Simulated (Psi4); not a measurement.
**CH3Cl (chloromethane): B3LYP/6-31G(d) (Cartesian functions)**

What is the vertical ionisation energy of CH3Cl (chloromethane) at B3LYP/6-31G* (Cartesian functions)? 

Program for the calculation: Psi4 1.11.

2 further runs of the same task are left out: 2 set aside as unsound or not needed.

**The experiment to reproduce.**

From NIST CCCBDB, for the gas: vertical ionisation energy 11.29 eV; dipole moment 1.87 D.

The results are compared with them further down.

### Step 1. Starting point

CH3Cl has 5 atoms, charge 0, and is taken as a singlet. SMILES: `CCl`. The shape is that of a PBE0-D4/def2-TZVP optimisation.

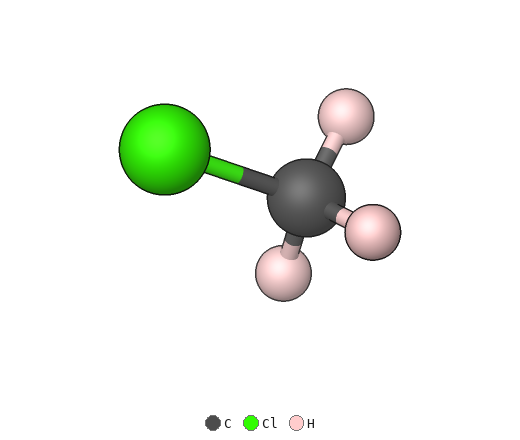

The structure, seen from a chosen angle (carbon dark grey, chlorine green, hydrogen pink).

### Step 2. A single-point energy at B3LYP/6-31G(d) (Cartesian functions)

input.dat

```
memory 1600 MB

molecule geom {
  0 1
  C
  Cl 1 1.77297
  H 1 1.087452 2 108.65498
  H 1 1.087548 3 110.28018 2 118.98597
  H 1 1.087527 3 110.28189 4 122.03188
  symmetry c1
}

set basis 6-31G*
set reference rks
set puream false
set e_convergence 1e-09
set d_convergence 1e-08
set scf_type pk
set dft_radial_points 99
set dft_spherical_points 590

e, wfn = energy('b3lyp', return_wfn=True)
```

Launch:

```sh
psi4 input.dat output.dat -n 1
```

output.dat, shortened:

```text
[...]
  Running in c1 symmetry.
[...]
  Nuclear repulsion =   51.538279347123733
[...]
  Multiplicity = 1
[...]
  Nalpha       = 13
  Nbeta        = 13
[...]
    Number of basis functions: 40
[...]
   @RKS iter   1:  -500.01227150103489   -2.00301e-01   1.07506e-02 ADIIS/DIIS
[...]
   @RKS iter   9:  -500.10816202408847   -1.53477e-12   3.09921e-09 DIIS
[...]
    Orbital Energies [Eh]
    ---------------------
    Doubly Occupied:
       1A   -101.535068     2A    -10.242608     3A     -9.451953
       4A     -7.216098     5A     -7.205876     6A     -7.205876
       7A     -0.855297     8A     -0.678330     9A     -0.453906
      10A     -0.453881    11A     -0.415936    12A     -0.295881
      13A     -0.295876
[...]
  @RKS Final Energy:  -500.10816202408847
   => Energetics <=
    Nuclear Repulsion Energy =             51.5382793471237335
    One-Electron Energy =                -790.7108059396232420
    Two-Electron Energy =                 267.1050851060984996
    DFT Exchange-Correlation Energy =     -28.0407205376874842
    Empirical Dispersion Energy =           0.0000000000000000
    VV10 Nonlocal Energy =                  0.0000000000000000
    Total Energy =                       -500.1081620240884718
[...]
 Multipole Moments:
 ------------------------------------------------------------------------------------
     Multipole            Electronic (a.u.)      Nuclear  (a.u.)        Total (a.u.)
 ------------------------------------------------------------------------------------
 L = 1.  Multiply by 2.5417464519 to convert [e a0] to [Debye]
 Dipole X            :          0.0000017            0.0000053            0.0000070
 Dipole Y            :          0.0001952           -0.0002127           -0.0000174
 Dipole Z            :          4.1223697           -4.9138213           -0.7914516
 Magnitude           :                                                    0.7914516
[...]
```

It took 6.9 s on 1 thread of Intel Xeon Platinum 8259CL at 2.50GHz (Skylake/Cascade Lake), shared host; peak memory 0.52 GiB.

### Step 3. The doublet cation at the same level

run.py

```python
import psi4

psi4.set_memory(1600000000)
psi4.set_num_threads(1)
psi4.core.set_output_file('output.dat', False)

mol = psi4.geometry("""
1 2
C
Cl 1 1.77297
H 1 1.087452 2 108.65498
H 1 1.087548 3 110.28018 2 118.98597
H 1 1.087527 3 110.28189 4 122.03188
symmetry c1
no_reorient
no_com
""")

options = {'basis': '6-31G*', 'reference': 'uks', 'puream': False, 'e_convergence': 1e-09, 'd_convergence': 1e-08, 'scf_type': 'pk', 'dft_radial_points': 99, 'dft_spherical_points': 590, 'maxiter': 100}
psi4.set_options(options)

e_tot, wfn = psi4.energy('B3LYP', molecule=mol, return_wfn=True)
psi4.oeprop(wfn, 'MULLIKEN_CHARGES', 'LOWDIN_CHARGES', 'DIPOLE')
print(f'total energy {e_tot:.8f} hartree = {e_tot * 27.211386:.5f} eV')
```

Launch:

```sh
python run.py
```

output.dat, shortened:

```text
[...]
  Running in c1 symmetry.
[...]
  Nuclear repulsion =   51.538279347123733
[...]
  Multiplicity = 2
[...]
  Nalpha       = 13
  Nbeta        = 12
[...]
    Number of basis functions: 40
[...]
   @UKS iter   1:  -499.59563936720275    2.16332e-01   1.08420e-02 ADIIS/DIIS
[...]
   @UKS iter  12:  -499.69442007855469   -1.02318e-12   6.29823e-09 DIIS
[...]
   @S^2 Observed:                7.524280507E-01
[...]
  @UKS Final Energy:  -499.69442007855469
   => Energetics <=
    Nuclear Repulsion Energy =             51.5382793471237335
    One-Electron Energy =                -781.9527599912366895
    Two-Electron Energy =                 258.4739318172899516
    DFT Exchange-Correlation Energy =     -27.7538712517317165
    Empirical Dispersion Energy =           0.0000000000000000
    VV10 Nonlocal Energy =                  0.0000000000000000
    Total Energy =                       -499.6944200785546855
[...]
 Multipole Moments:
 ------------------------------------------------------------------------------------
     Multipole            Electronic (a.u.)      Nuclear  (a.u.)        Total (a.u.)
 ------------------------------------------------------------------------------------
 L = 1.  Multiply by 2.5417464519 to convert [e a0] to [Debye]
 Dipole X            :          0.0003928            0.0000053            0.0003981
 Dipole Y            :         -0.0583683           -0.0002127           -0.0585810
 Dipole Z            :          4.0403604           -4.9138213           -0.8734609
 Magnitude           :                                                    0.8754232
[...]
  Mulliken Charges: (a.u.)
   Center  Symbol    Alpha    Beta     Spin     Total
       1     C     3.32170  3.29905  0.02266 -0.62075
       2    CL     8.61879  7.75963  0.85916  0.62159
       3     H     0.34024  0.34299 -0.00276  0.31677
       4     H     0.35956  0.29934  0.06022  0.34110
       5     H     0.35971  0.29899  0.06072  0.34129
   Total alpha = 13.00000, Total beta = 12.00000, Total charge =  1.00000
  Lowdin Charges: (a.u.)
   Center  Symbol    Alpha    Beta     Spin     Total
       1     C     3.23613  3.19311  0.04301 -0.42924
[...]
```

The script printed:

```text
total energy -499.69442008 hartree = -13597.37775 eV
```

It took 13 s on 1 thread of Intel Xeon Platinum 8259CL at 2.50GHz (Skylake/Cascade Lake), shared host; peak memory 0.52 GiB.

### Step 4. Outcome

Level: B3LYP/6-31G* (Cartesian functions).

| quantity | value |
| --- | --- |
| singlet CH3Cl: total energy | -500.10816 Eh |
| singlet CH3Cl: dipole moment | 2.01 D |
| singlet CH3Cl: HOMO energy | -8.05 eV |
| singlet CH3Cl: LUMO energy | 0.98 eV |
| singlet CH3Cl: HOMO–LUMO gap | 9.03 eV |
| doublet cation: total energy | -499.69442 Eh |
| doublet cation: HOMO energy (highest over α and β) | -16.57 eV |
| doublet cation: LUMO energy (lowest over α and β) | -14.42 eV |
| doublet cation: ⟨S²⟩ | 0.752 |
| vertical ionisation energy (to the doublet cation) | 11.258 eV |

What this shows: Removing an electron at fixed nuclei costs 11.26 eV (260 kcal/mol). The negative HOMO energy of the first species, 8.05 eV, lies 3.21 eV below that difference. The measured vertical value is 11.29 eV (NIST CCCBDB): this level is 0.03 eV (0.3 %) too low. At B3LYP/6-31G*: The measured dipole moment is 1.87 D (NIST CCCBDB); the computed value is 0.14 D (8 %) too high.
